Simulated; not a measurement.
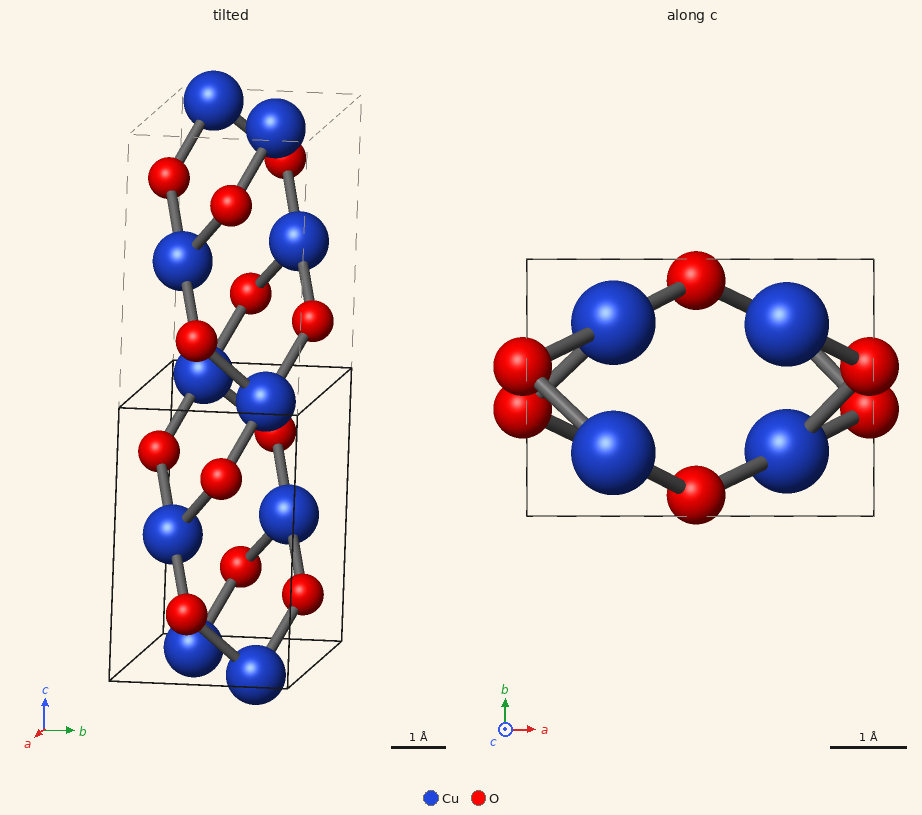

A ball-and-stick rendering, viewed slightly off an axis and along the c axis. Shown are 1×1×2 repeats of the conventional unit cell, one of them outlined in solid lines. Cell: a = 4.689 Å, b = 3.427 Å, c = 5.132 Å, α = 90.00°, β = 99.65°, γ = 90.00°.

What structure is drawn here?

Formula: CuO. It belongs to space group Cc (No. 9) and has a base-centred monoclinic lattice. Content of the cell: 4 Cu, 4 O (Z = 4). Each Cu has four O in a distorted square planar arrangement at about 1.9 to 2.0 Å. The O atoms are each bonded to four Cu at about 1.9 to 2.0 Å. Not all metal-metal contacts are counted. The bonds build a three-dimensional framework.

Starting structure: a structure as deposited in the Crystallography Open Database. Earlier steps of the study, as a rule a relaxation of our own, may have changed the cell and positions, so they can lie some per cent off the listed ones. It was set up as input for a calculation with the program.

Time and hardware: the LDA cell relaxation behind this (4 atoms in its input) was stopped at its time limit after 23 min of wall time on one thread of Arm Neoverse V1, with a peak memory of 0.72 GiB. The host was shared, and the program was a development build.
